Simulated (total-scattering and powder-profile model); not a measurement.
# Ca₂FeMoO₆: G(r) from the crystal structure

Ca₂FeMoO₆ in the monoclinic space group P2₁/c; a = 5.415 Å, b = 5.522 Å, c = 9.416 Å and β = 125.1°. Total scattering of X-rays by this structure would give the G(r) below, computed and cut at Q = 25 Å⁻¹.

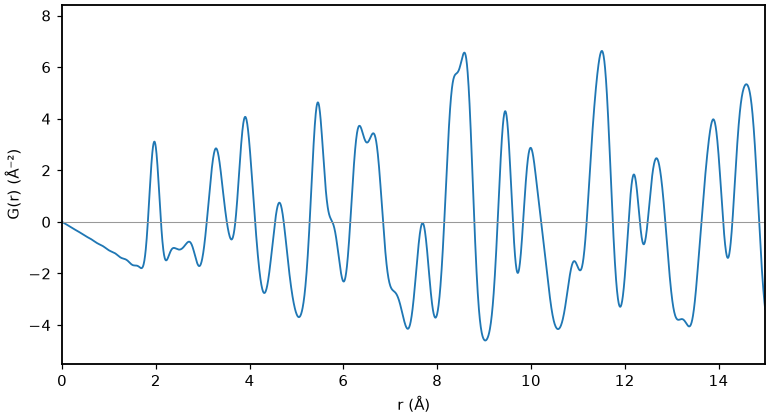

The first peak, at 1.97 Å, comes from Mo–O pairs: in the structure Mo has six O neighbours at 1.95 Å. Fe–O pairs at 2.01 to 2.04 Å lie under the same peak or beside it. Next come Ca–O pairs at 2.35 to 2.44 Å. With X-rays a pair counts by the product of its electrons: Mo–Mo weighs 28 times as much as O–O. Below the first distance there are no pairs, so G(r) falls along −4πρ₀r, here with ρ₀ = 0.087 atoms/Å³; the ripples on that line and between the peaks come from the cut at Q = 25 Å⁻¹.

| pair | distance (Å) | neighbours per first atom |
| --- | --- | --- |
| Mo–O | 1.95 | 6 |
| Fe–O | 2.01 to 2.04 | 6 |
| Ca–O | 2.35 to 2.44 | 4 |
| Ca–O | 2.61 to 2.69 | 4 |
| O–O | 2.73 to 2.89 | 8 |
| Ca–O | 3.12 to 3.17 | 2 |
| Ca–Mo | 3.16 | 1 |
